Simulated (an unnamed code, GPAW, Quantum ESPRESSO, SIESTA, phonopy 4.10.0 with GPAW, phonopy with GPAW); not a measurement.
# H: vibrational entropy S against temperature, fitted and tested on a withheld row

System: H, 1 H in the cell, space group Fm-3m. Cell as run: a = 3.287, b = 3.287, c = 3.287 Å, angles 60.0, 60.0, 60.0°, 1 atoms.

Method: DFT LDA, scalar-relativistic, numerical atomic orbitals (szp(dzp)), GPAW PAW setups, collinear spin (phonopy 4.10.0 with GPAW 26.7.0). Settings shared by all rows: grid guard on, szp(dzp) basis, grid spacing 0.14 Å, smearing width 0.01 eV, 3×3×3 k-mesh, 3×3×3 supercell, displacement 0.03 Å, n displaced cells 1, starting moments 1 μB. These are harmonic frequencies at zero temperature: anharmonic shifts and linewidths and thermal expansion are left out. The structure comes from a database and need not be the phase that is stable at ambient conditions.

Harmonic thermodynamic functions per atom, summed by phonopy over a mesh off the zone centre; melting is ignored.

The table, with one value held back:

| temperature (K) | vibrational entropy S (J/mol-atom/K) |
| --- | --- |
| 0 | 0.00 |
| 50 | 2.35 |
| 100 | 10.26 |
| 200 | 23.97 |
| 300 | ? |
| 400 | 40.23 |
| 500 | 45.66 |
| 600 | 50.14 |
| 700 | 53.94 |
| 800 | 57.25 |
| 900 | 60.17 |
| 1000 | 62.78 |

What vibrational entropy S should the row at temperature = 300 K hold? Fit a suitable law to the other rows.

**Law.** At high temperature the harmonic entropy is S = 3R [ln(T/θ₀) + 1] + b/T², with kθ₀ the geometric mean of ħω, so S − 3R ln T is a straight line in 1/T² (3R = 24.943 J/(mol K), T in K). Only rows from 300 K up are used. In symbols, S − 3R ln T = c0 + c1 (10⁴/T²), with vibrational entropy S in J/mol-atom/K.

**Fit.** Least squares on 7 rows: the means are 0.026951 for 10⁴/T² and -109.425 for S − 3R ln T; the sums about the means are Sxx = 0.00210642 and Sxy = 0.0121097. So c1 = Sxy/Sxx = 5.7489 and c0 = -109.425 − c1 × 0.026951 = -109.58.

| temperature (K) | 10⁴/T² | S − 3R ln T | computed | fit | computed − fit |
| --- | --- | --- | --- | --- | --- |
| 400 | 0.0625 | -109.2175 | 40.23 | 40.227 | 0.003 |
| 500 | 0.04 | -109.3535 | 45.66 | 45.663 | -0.003 |
| 600 | 0.027778 | -109.4212 | 50.14 | 50.141 | -0.001 |
| 700 | 0.020408 | -109.4662 | 53.94 | 53.944 | -0.004 |
| 800 | 0.015625 | -109.4869 | 57.25 | 57.247 | 0.003 |
| 900 | 0.012346 | -109.5049 | 60.17 | 60.166 | 0.004 |
| 1000 | 0.01 | -109.5229 | 62.78 | 62.780 | 0.000 |

The intercept is 3R (1 − ln θ₀), so θ₀ = exp(1 − c0/3R) = 220 K, or 153 cm⁻¹.

**Prediction.** At temperature = 300 K, 10⁴/T² = 0.11111, the fit gives S − 3R ln T = -108.9412, so the law predicts 33.330 J/mol-atom/K. The computed value is 33.32 J/mol-atom/K, 0.010 below the prediction (under 0.1 % of it). The row lies beyond the fitted rows, so this is an extrapolation.

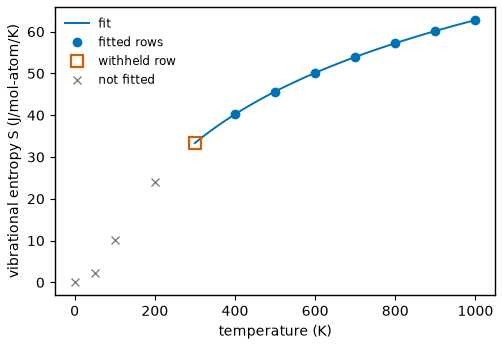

The rows, the fitted law and the withheld row.

Cost of the run (GPAW, forces on displaced supercells, LDA, spin-polarised, H, 1 atom in the unit cell, k-mesh 3×3×3, basis szp(dzp), supercell 3×3×3): 34 s of wall time on 4 MPI ranks of Intel Xeon Platinum 8259CL at 2.50GHz (Skylake/Cascade Lake), shared host.

[Hosts, paths, dates, database ids (printed as entryN), source tags and the programs' standing remarks are cut or masked in the printed files.]

[This study's Quantum ESPRESSO runs used version 7.5.]
